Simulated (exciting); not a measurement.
# X-ray absorption near the O K edge of Li₃ClO, electron and core hole interacting

Li₃ClO, cubic, space group Pm3̄m (No. 221), a = 3.908 Å. The absorbing O atom has six Li at 1.95 Å as nearest neighbours. The O K edge comes from the Bethe–Salpeter equation on LDA bands in exciting, an all-electron program, with 22 empty bands on 4 × 4 × 4 k-points and a Lorentzian half width of 0.45 eV. The curves differ in how much of the interaction between the excited electron and the core hole they keep.

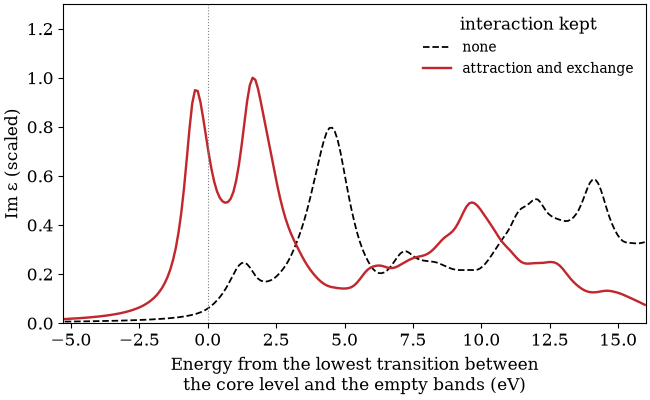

In the range drawn the curve without any interaction is highest at 4.5 eV, the one with the full interaction at −0.4 and 1.7 eV. Of the absorption drawn, the part below 3 eV rises from 11 to 50 %: the attraction between the electron and the hole moves weight down. The maximum at −0.4 eV lies under the onset: there the electron is bound to the core hole. On 64 k-points such energies aren't converged. With 64 k-points the small features at higher energy aren't all real. The computed onset is no measured edge energy, so only energy differences are shown. The cell is a computed one, so distances may differ a little from measured ones.

Wall times in the study that this comes from, which may hold more runs than are used here (exciting, LDA, LAPW, Li3ClO, 5 atoms, k-mesh 4×4×4), on shared hosts:

| run | empty bands | hardware | runs | wall time |
| --- | --- | --- | --- | --- |
| SCF | – | 4 MPI ranks of Intel Xeon at 2.70GHz | 2 | 42 to 45 s each |
| core-level BSE | 22 | 4 MPI ranks of Intel Xeon at 2.70GHz | 1 | 14 min |
| independent-particle core spectrum, from stored matrix elements | 22 | 4 threads of Intel Xeon at 2.70GHz | 1 | 3 s |

Each time is that of one step. Some steps read the files of earlier runs, which need not all be listed here.
